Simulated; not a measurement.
# Pulling apart: apex to apex contact, between Pt (111) faces with pyramids, part 2 of 7

When does the contact break, and what does it conduct before?

The experiment to be reproduced. Histograms of clean platinum break junctions at 4.2 K peak at 1.4 to 1.8 G0 for contacts of one atom (Smit et al., Nature (2002), arXiv:cond-mat/0208407).

DFT PBE, plane waves, PAW; relaxation of a junction, electrodes held but for their tips (the session's first sound run).

So far. Step 2 (Relaxing the junction, displacement 0 Å): The largest force component on a free atom ends at 0.018 eV/Å, under the limit of 0.05. The apex atoms end 2.60 Å apart.

### Step 3. The open system, displacement 0 Å

This step: DFT PBE, plane waves, PAW; transmission of a junction between electrodes.

The cell is now read as a scatterer between two semi-infinite leads, named by two sites one period apart. The scattering states in its self-consistent potential are matched to the leads' states at each energy. A mesh across the current samples the surface zone of the faces.

Contents of input.yaml:

```yaml
crystal:
  lattice:
    - [8.4216417639, 0.0, 0.0]
    - [4.210820882, 7.2933557091, 0.0]
    - [0.0, 0.0, 22.8343263677]
  atoms:
    - { symbol: Pt, position: [0.722222222, 0.722222222, 0.0] }
    - { symbol: Pt, position: [0.722222222, 0.055555556, 0.0] }
    - { symbol: Pt, position: [0.722222222, 0.388888889, 0.0] }
    - { symbol: Pt, position: [0.055555556, 0.722222222, 0.0] }
    - { symbol: Pt, position: [0.0555555557, 0.0555555557, 0.0] }
    - { symbol: Pt, position: [0.0555555557, 0.3888888887, 0.0] }
    - { symbol: Pt, position: [0.388888889, 0.722222222, 0.0] }
    - { symbol: Pt, position: [0.3888888887, 0.0555555557, 0.0] }
    - { symbol: Pt, position: [0.388888889, 0.388888889, 0.0] }
    - { symbol: Pt, position: [0.8333333333, 0.8333333333, 0.100378725] }
    - { symbol: Pt, position: [0.833333333, 0.166666667, 0.100378725] }
    - { symbol: Pt, position: [0.833333333, 0.5, 0.100378725] }
    - { symbol: Pt, position: [0.166666667, 0.833333333, 0.100378725] }
    - { symbol: Pt, position: [0.1666666667, 0.1666666667, 0.100378725] }
    - { symbol: Pt, position: [0.166666667, 0.5, 0.100378725] }
    - { symbol: Pt, position: [0.5, 0.833333333, 0.100378725] }
    - { symbol: Pt, position: [0.5, 0.166666667, 0.100378725] }
    - { symbol: Pt, position: [0.5, 0.5, 0.100378725] }
    - { symbol: Pt, position: [0.9444444443, 0.9444444443, 0.20075745] }
    - { symbol: Pt, position: [0.944444444, 0.277777778, 0.20075745] }
    - { symbol: Pt, position: [0.9444444443, 0.6111111113, 0.20075745] }
    - { symbol: Pt, position: [0.277777778, 0.944444444, 0.20075745] }
    - { symbol: Pt, position: [0.277777778, 0.277777778, 0.20075745] }
    - { symbol: Pt, position: [0.277777778, 0.611111111, 0.20075745] }
    - { symbol: Pt, position: [0.6111111113, 0.9444444443, 0.20075745] }
    - { symbol: Pt, position: [0.611111111, 0.277777778, 0.20075745] }
    - { symbol: Pt, position: [0.611111111, 0.611111111, 0.20075745] }
    - { symbol: Pt, position: [0.3933019808, 0.3933019808, 0.2970167078] }
    - { symbol: Pt, position: [0.7133960383, 0.3933019808, 0.2970167078] }
    - { symbol: Pt, position: [0.3933019808, 0.7133960383, 0.2970167078] }
    - { symbol: Pt, position: [0.5, 0.5, 0.3929012526] }
    - { symbol: Pt, position: [0.5, 0.5, 0.5067200224] }
    - { symbol: Pt, position: [0.6066980192, 0.6066980192, 0.6026045672] }
    - { symbol: Pt, position: [0.2866039617, 0.6066980192, 0.6026045672] }
    - { symbol: Pt, position: [0.6066980192, 0.2866039617, 0.6026045672] }
    - { symbol: Pt, position: [0.388888889, 0.388888889, 0.698863825] }
    - { symbol: Pt, position: [0.388888889, 0.722222222, 0.698863825] }
    - { symbol: Pt, position: [0.3888888887, 0.0555555557, 0.698863825] }
    - { symbol: Pt, position: [0.722222222, 0.388888889, 0.698863825] }
    - { symbol: Pt, position: [0.722222222, 0.722222222, 0.698863825] }
    - { symbol: Pt, position: [0.722222222, 0.055555556, 0.698863825] }
    - { symbol: Pt, position: [0.0555555557, 0.3888888887, 0.698863825] }
    - { symbol: Pt, position: [0.055555556, 0.722222222, 0.698863825] }
    - { symbol: Pt, position: [0.0555555557, 0.0555555557, 0.698863825] }
    - { symbol: Pt, position: [0.5, 0.5, 0.79924255] }
    - { symbol: Pt, position: [0.5, 0.833333333, 0.79924255] }
    - { symbol: Pt, position: [0.5, 0.166666667, 0.79924255] }
    - { symbol: Pt, position: [0.833333333, 0.5, 0.79924255] }
    - { symbol: Pt, position: [0.8333333333, 0.8333333333, 0.79924255] }
    - { symbol: Pt, position: [0.833333333, 0.166666667, 0.79924255] }
    - { symbol: Pt, position: [0.166666667, 0.5, 0.79924255] }
    - { symbol: Pt, position: [0.166666667, 0.833333333, 0.79924255] }
    - { symbol: Pt, position: [0.1666666667, 0.1666666667, 0.79924255] }
    - { symbol: Pt, position: [0.611111111, 0.611111111, 0.899621275] }
    - { symbol: Pt, position: [0.6111111113, 0.9444444443, 0.899621275] }
    - { symbol: Pt, position: [0.611111111, 0.277777778, 0.899621275] }
    - { symbol: Pt, position: [0.9444444443, 0.6111111113, 0.899621275] }
    - { symbol: Pt, position: [0.9444444443, 0.9444444443, 0.899621275] }
    - { symbol: Pt, position: [0.944444444, 0.277777778, 0.899621275] }
    - { symbol: Pt, position: [0.277777778, 0.611111111, 0.899621275] }
    - { symbol: Pt, position: [0.277777778, 0.944444444, 0.899621275] }
    - { symbol: Pt, position: [0.277777778, 0.277777778, 0.899621275] }
kpoints:
  mp_grid: { grid: [4, 4, 1] }
scf:
  occupations: { method: fermi_dirac, width: 0.1 }
hamiltonian:
  xc: pbe
output:
  transmission:
    leads: [[53, 0]]
    e_range: [-0.42, 0.42]
    de: 0.035
    kmesh: [4, 4]
  write_potential: true
  write_density: true
  volumetric_format: npy
```

Run with:

```bash
dft run input.yaml --threads 16 --pin off --max-ram 61440MiB --backend cuda --events-out ev --progress --plain --runs-dir out --max-vram 78GiB
```

Numbers of over 12 decimals in the logs are rounded to 6 here.

What it wrote:

```text
[...]
Crystal: 62 atoms, lattice volume = 1402.531 Å³
Basis set: ecut = 420 eV, 27371 PW (Γ)
Bands: 670, of which v1, the nominal top of the filled ones, is band 558 counted from 1 (557 counted from 0)
Symmetry: 12 space group operations
[...]
k-points: 4 of 16
[...]
SCF iter   1: F=—  HF=-776411.871568 eV  |F-HF|=—  |Δ(HF+E_count)|=         —  Δρ=2.11e-2  dr2=1.32e2  ethr=1.77e-3  ⟨swp⟩=6.2  Hψ=9320  notcnv=0  defer=183
[...]
SCF iter   6: F=—  HF=-776410.944489 eV  |F-HF|=—  |Δ(HF+E_count)|=   5.85e-3  Δρ=2.01e-4  dr2=1.82e-3  ethr=1.01e-6  ⟨swp⟩=2.0  Hψ=2777  notcnv=0  defer=243
[...]
SCF iter  10: F=—  HF=-776410.930288 eV  |F-HF|=—  |Δ(HF+E_count)|=   1.01e-6  Δρ=7.72e-6  dr2=1.44e-6  ethr=8.69e-10  ⟨swp⟩=2.0  Hψ=3745  notcnv=0  defer=237
[...]
SCF iter  12: F=-776410.930288 eV  HF=-776410.930288 eV  |F-HF|=2.63e-8  |Δ(HF+E_count)|=   3.14e-9  Δρ=1.04e-6  dr2=3.34e-8  ethr=8.96e-12  ⟨swp⟩=12.0  Hψ=9546  notcnv=0
SCF 1 converged in 12 iterations: F = -776410.930288 eV  dr2 = 3.34e-8
[...]
transmission: 23 of 164 steps passed
transmission: 38 of 164 steps passed
[...]
transmission: 164 of 164 steps passed
[...]
SCF converged after 12 iterations
[...]
--- Transmission ---
  basis      : 547 plane waves across, 41 finite elements along
  points     : 4, standing for a mesh of 4 x 4
  on the GPU : 4 of these points
  filling    : by the input's occupations and mesh, since the crystals that have channels conduct as metals do. If one of these is a semiconductor, that mesh has misplaced its level
  energies   : 25 from -0.420000 to 0.420000 eV about the Fermi level, 0.035000 eV apart; the leads are filled to 0.000000 eV, and channels, transmission and decay are at 0.000000 eV
  crystal 0  : Pt9, at the sites [53, 0], period 2.2921 Å, over 13.75 Å; its Hamiltonian steps by up to 65.0 meV: too much for a lead, lay more layers or, if its atoms are ordered, name the step of that order
    offset         : up to 0.0000 Å between an atom of the period and one for which it stands
    filled         : 26.3 meV over the level at which it is neutral
    channels       : 1.606250e1 a spin
    conductance    : 1.8606e15 S/m² at 300 K; may be off by some 0.5 % by where its bands' edges are placed, 14.9 % from the k-mesh, 5.3 % from the distance to neutral
  junction   : crystal 0 to crystal 0, -0.45 to 20.09 Å
    transmission   : 1.408951e0 a spin
    conductance    : 1.9234e14 S/m² at 300 K (1.5885e14 on every other point, 1.9304e14 on every other energy)
    error estimate : 0.4 % from the energy spacing and 56.9 % from band edges of the leads and from resonances (wavevectors taken as independent; lower de), 47.1 % from the k-mesh, 107.9 % from the steps of its leads' Hamiltonians or their offsets (lay more layers), 2.6 % from the distance to neutral
    resistance     : 4.6695e-3 Ω µm² beyond half of each lead's own
```

Elapsed: 96 s, on 1 × NVIDIA GB200 with 16 threads of Arm Neoverse V2, shared host; peak memory 6.7 GiB; 15 min of CPU time.

In the SCF lines HF is the Harris–Foulkes energy and dr2 the Hartree energy of the density residual, in eV; the loop may stop once dr2 is under the threshold and the program's other checks hold. Hψ counts applications of the Hamiltonian.

This step gave:

| Item | Value |
| --- | --- |
| energy at zero smearing | -776409.0968 eV |
| transmission at the energy nearest the Fermi level, one spin | 1.409 |
| step of the lead's Hamiltonian | 65 meV |
| conductance of the junction | 1.525 G₀ |
| conductance of the bulk lead, a 3×3 cell, mean over the mesh | 14.75 G₀ |
| channels of the bulk lead, one spin, mean over the mesh | 16.06 |

Table of transmission, one spin by energy, zero at the Fermi level:

```
energy (eV)  transmission, one spin
     -0.420                    2.02
     -0.385                    2.21
     -0.315                    2.68
     -0.280                    2.61
     -0.210                    2.37
     -0.175                    2.41
     -0.140                    2.25
     -0.070                    1.71
     -0.035                    1.49
      0.000                    1.41
      0.035                    1.40
      0.070                    1.68
      0.140                    2.43
      0.175                    2.34
      0.210                    2.00
      0.280                    1.56
      0.315                    1.46
      0.385                    1.35
      0.420                    1.32
```

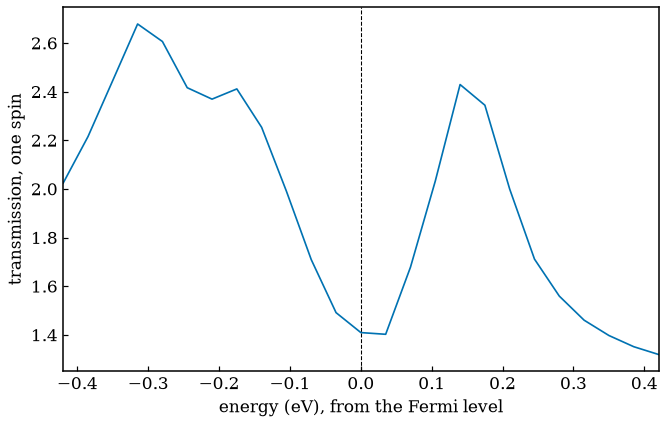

Transmission, one spin against energy.

Open channels of the lead, one spin against energy, zero at the Fermi level:

| energy (eV) | open channels of the lead, one spin |
| --- | --- |
| -0.420 | 15.4 |
| -0.385 | 15.4 |
| -0.315 | 17 |
| -0.280 | 17.4 |
| -0.210 | 17.8 |
| -0.175 | 18.1 |
| -0.140 | 17.4 |
| -0.070 | 16.6 |
| -0.035 | 15.9 |
| 0.000 | 16.1 |
| 0.035 | 12.9 |
| 0.070 | 12.2 |
| 0.140 | 11.1 |
| 0.175 | 11.1 |
| 0.210 | 11.3 |
| 0.280 | 8.06 |
| 0.315 | 7.69 |
| 0.385 | 9.19 |
| 0.420 | 9.19 |

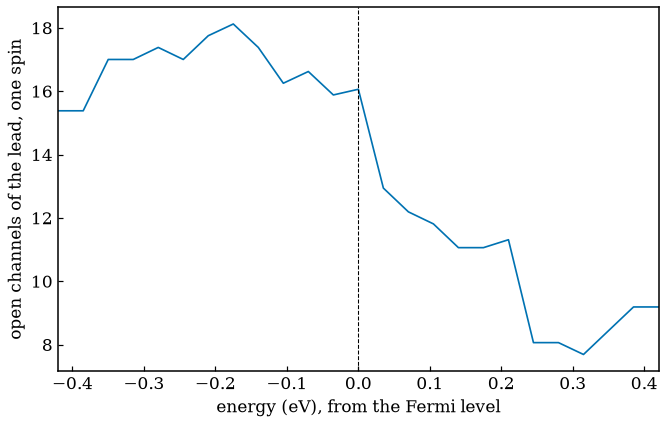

Open channels of the lead, one spin against energy.

The planar mean of the electrostatic potential energy, less the Fermi level oscillates, so the rows of the table below give means over windows of 2.5 Å about each position, cut where the curve ends. Its maxima inside the range that stand out by 2 % of the span (Å: eV): 1.3: -0.629, 3.6: -0.410, 5.9: 1.92, 8.1: 4.18, 10.1: 5.25, 12.6: 4.18, 14.6: 1.51, 17.1: 0.0256, 19.4: -0.0732, 21.7: -0.0775. Its minima: 2.3: -23.6, 4.6: -23.4, 6.9: -4.00, 9.0: 2.51, 11.6: 2.51, 13.7: -4.01, 16.0: -23.4, 18.3: -23.6, 20.6: -23.6.

Table of planar mean of the electrostatic potential energy, less the Fermi level by z; means over each step:

```csv
z (Å),"planar mean of the electrostatic potential energy, less the Fermi level (eV)"
0.0,-10.6
2.5,-10.7
5.0,-9.85
7.5,0.572
10.0,4.05
12.5,1.76
15.0,-7.89
17.5,-12.0
20.0,-11.5
22.5,-7.73
```

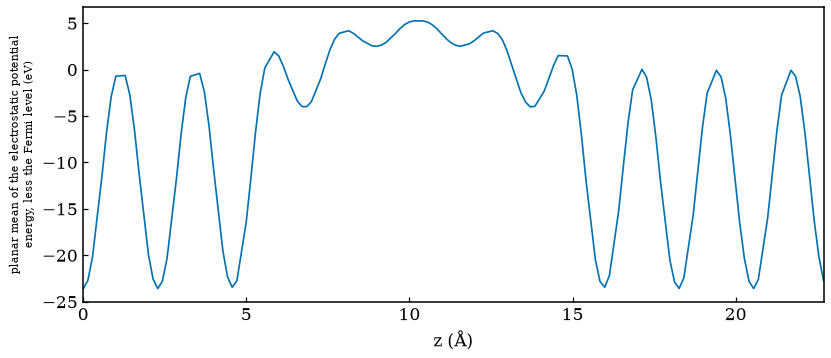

Planar mean of the electrostatic potential energy, less the Fermi level against z.

By hand: the program gives 1.9234 × 10^14 S/m² over the cell's cross-section of 61.42 Å² = 6.142 × 10^-19 m², so one cell conducts 1.181 × 10^-4 S. Divided by G0 = 2e²/h = 7.748 × 10^-5 S this is 1.52 G0, a resistance of 8.46 kΩ.

The conductance is 1.52 G₀. The lead's Hamiltonian steps by 65.0 meV, which the program calls too much for a lead. The largest term of the program's error estimate is 108 %, from the steps of its leads' Hamiltonians or their offsets.

### Step 4. Relaxing the junction, displacement 0.3 Å

This step: DFT PBE, plane waves, PAW; relaxation of a junction, electrodes held but for their tips.

The electrodes are moved to a displacement of 0.3 Å, starting from the last relaxed geometry, with the added length put in thirds behind each tip atom and into one gap between the tips; the free atoms then relax.

The cell differs from the one that the last finished run ended in (c 22.834 → 23.134 Å).

Contents of input.yaml:

```yaml
crystal:
  lattice:
    - [8.4216417639, 0.0, 0.0]
    - [4.210820882, 7.2933557091, 0.0]
    - [0.0, 0.0, 23.1343263677]
  atoms:
    - { symbol: Pt, position: [0.722222222, 0.722222222, 0.0] }
    - { symbol: Pt, position: [0.722222222, 0.055555556, 0.0] }
    - { symbol: Pt, position: [0.722222222, 0.388888889, 0.0] }
    - { symbol: Pt, position: [0.055555556, 0.722222222, 0.0] }
    - { symbol: Pt, position: [0.055555556, 0.055555556, 0.0] }
    - { symbol: Pt, position: [0.055555556, 0.388888889, 0.0] }
    - { symbol: Pt, position: [0.388888889, 0.722222222, 0.0] }
    - { symbol: Pt, position: [0.388888889, 0.055555556, 0.0] }
    - { symbol: Pt, position: [0.388888889, 0.388888889, 0.0] }
    - { symbol: Pt, position: [0.833333333, 0.833333333, 0.099077039] }
    - { symbol: Pt, position: [0.833333333, 0.166666667, 0.099077039] }
    - { symbol: Pt, position: [0.833333333, 0.5, 0.099077039] }
    - { symbol: Pt, position: [0.166666667, 0.833333333, 0.099077039] }
    - { symbol: Pt, position: [0.166666667, 0.166666667, 0.099077039] }
    - { symbol: Pt, position: [0.166666667, 0.5, 0.099077039] }
    - { symbol: Pt, position: [0.5, 0.833333333, 0.099077039] }
    - { symbol: Pt, position: [0.5, 0.166666667, 0.099077039] }
    - { symbol: Pt, position: [0.5, 0.5, 0.099077039] }
    - { symbol: Pt, position: [0.944444444, 0.944444444, 0.198154079] }
    - { symbol: Pt, position: [0.944444444, 0.277777778, 0.198154079] }
    - { symbol: Pt, position: [0.944444444, 0.611111111, 0.198154079] }
    - { symbol: Pt, position: [0.277777778, 0.944444444, 0.198154079] }
    - { symbol: Pt, position: [0.277777778, 0.277777778, 0.198154079] }
    - { symbol: Pt, position: [0.277777778, 0.611111111, 0.198154079] }
    - { symbol: Pt, position: [0.611111111, 0.944444444, 0.198154079] }
    - { symbol: Pt, position: [0.611111111, 0.277777778, 0.198154079] }
    - { symbol: Pt, position: [0.611111111, 0.611111111, 0.198154079] }
    - { symbol: Pt, position: [0.393301981, 0.393301981, 0.293165071] }
    - { symbol: Pt, position: [0.713396038, 0.393301981, 0.293165071] }
    - { symbol: Pt, position: [0.393301981, 0.713396038, 0.293165071] }
    - { symbol: Pt, position: [0.5, 0.5, 0.392128791] }
    - { symbol: Pt, position: [0.5, 0.5, 0.508794169] }
    - { symbol: Pt, position: [0.606698019, 0.606698019, 0.607757889] }
    - { symbol: Pt, position: [0.286603962, 0.606698019, 0.607757889] }
    - { symbol: Pt, position: [0.606698019, 0.286603962, 0.607757889] }
    - { symbol: Pt, position: [0.388888889, 0.388888889, 0.702768882] }
    - { symbol: Pt, position: [0.388888889, 0.722222222, 0.702768882] }
    - { symbol: Pt, position: [0.388888889, 0.055555556, 0.702768882] }
    - { symbol: Pt, position: [0.722222222, 0.388888889, 0.702768882] }
    - { symbol: Pt, position: [0.722222222, 0.722222222, 0.702768882] }
    - { symbol: Pt, position: [0.722222222, 0.055555556, 0.702768882] }
    - { symbol: Pt, position: [0.055555556, 0.388888889, 0.702768882] }
    - { symbol: Pt, position: [0.055555556, 0.722222222, 0.702768882] }
    - { symbol: Pt, position: [0.055555556, 0.055555556, 0.702768882] }
    - { symbol: Pt, position: [0.5, 0.5, 0.801845921] }
    - { symbol: Pt, position: [0.5, 0.833333333, 0.801845921] }
    - { symbol: Pt, position: [0.5, 0.166666667, 0.801845921] }
    - { symbol: Pt, position: [0.833333333, 0.5, 0.801845921] }
    - { symbol: Pt, position: [0.833333333, 0.833333333, 0.801845921] }
    - { symbol: Pt, position: [0.833333333, 0.166666667, 0.801845921] }
    - { symbol: Pt, position: [0.166666667, 0.5, 0.801845921] }
    - { symbol: Pt, position: [0.166666667, 0.833333333, 0.801845921] }
    - { symbol: Pt, position: [0.166666667, 0.166666667, 0.801845921] }
    - { symbol: Pt, position: [0.611111111, 0.611111111, 0.900922961] }
    - { symbol: Pt, position: [0.611111111, 0.944444444, 0.900922961] }
    - { symbol: Pt, position: [0.611111111, 0.277777778, 0.900922961] }
    - { symbol: Pt, position: [0.944444444, 0.611111111, 0.900922961] }
    - { symbol: Pt, position: [0.944444444, 0.944444444, 0.900922961] }
    - { symbol: Pt, position: [0.944444444, 0.277777778, 0.900922961] }
    - { symbol: Pt, position: [0.277777778, 0.611111111, 0.900922961] }
    - { symbol: Pt, position: [0.277777778, 0.944444444, 0.900922961] }
    - { symbol: Pt, position: [0.277777778, 0.277777778, 0.900922961] }
kpoints:
  mp_grid: { grid: [2, 2, 1] }
scf:
  occupations: { method: fermi_dirac, width: 0.1 }
hamiltonian:
  xc: pbe
relax:
  constraints:
    - { sites: [0, 1, 2, 3, 4, 5, 6, 7, 8, 9, 10, 11, 12, 13, 14, 15, 16, 17, 18, 19, 20, 21, 22, 23, 24, 25, 26, 35, 36, 37, 38, 39, 40, 41, 42, 43, 44, 45, 46, 47, 48, 49, 50, 51, 52, 53, 54, 55, 56, 57, 58, 59, 60, 61] }
  f_tol: 0.05
  max_steps: 45
```

What it wrote:

```text
[...]
Crystal: 62 atoms, lattice volume = 1420.957 Å³
Basis set: ecut = 420 eV, 27755 PW (Γ), exchange–correlation on 120×120×320 points (8 copies of the dense FFT grid, shifted against one another)
Bands: 670, of which v1, the nominal top of the filled ones, is band 558 counted from 1 (557 counted from 0)
Symmetry: 12 space group operations
[...]
k-points: 2 of 4
[...]
- { symbol: Pt, position: [0.388889, 0.055556, -2.0967743133157924e-10] }
    - { symbol: Pt, position: [0.388888889, 0.388889, -2.0967743133157924e-10] }
    - { symbol: Pt, position: [0.833333, 0.833333, 0.099077] }
    - { symbol: Pt, position: [0.833333333, 0.166667, 0.099077] }
    - { symbol: Pt, position: [0.833333, 0.500000, 0.099077] }
[...]
- { symbol: Pt, position: [0.944444444, 0.277777778, 0.900923] }
    - { symbol: Pt, position: [0.277777778, 0.611111, 0.900923] }
    - { symbol: Pt, position: [0.277777778, 0.944444, 0.900923] }
    - { symbol: Pt, position: [0.277778, 0.277778, 0.900923] }
[key lines of the parts left out:]
SCF converged after 9 iterations
```

It took 2.8 s on 1 × NVIDIA GB200 with 16 threads; peak memory 1.4 GiB; 6.5 s of CPU time.

Step by step:

| step | energy less that of the first step (eV) | largest force component (eV/Å) |
| --- | --- | --- |
| 1 | 0.0000 | 0.4652 |
| 2 | -0.0313 | 0.1002 |
| 3 | -0.0377 | 0.0495 |

The run keeps the 12 symmetry operations that it works with, so distortions that break them were not tested.

The atoms that moved most (Å):

```csv
atom,dx,dy,dz,length
Pt32,0.000,0.000,0.057,0.057
Pt31,0.000,0.000,-0.057,0.057
Pt30,0.000,-0.005,0.013,0.014
Pt28,0.004,0.002,0.013,0.014
Pt29,-0.004,0.002,0.013,0.014
Pt33,-0.004,-0.002,-0.013,0.014
Pt34,0.004,-0.002,-0.013,0.014
Pt35,0.000,0.005,-0.013,0.014
```

By hand: the energy changes by +0.6155 eV over 0.30 Å, a mean force of 2.052 eV/Å × 1.602 = 3.29 nN, on the relaxations' thin mesh.

The largest force component on a free atom ends at 0.049 eV/Å, under the limit of 0.05. The apex atoms end 2.81 Å apart.

(Continued in part 3 of 7.)

[Logs are printed without paths, hosts, clocks, repeated set-up lines and the standing remarks that a program may print on its own settings, such as how far it seeks lower states.]

[Hosts, paths, dates, database ids (printed as entryN), source tags and the programs' standing remarks are cut or masked in the printed files.]
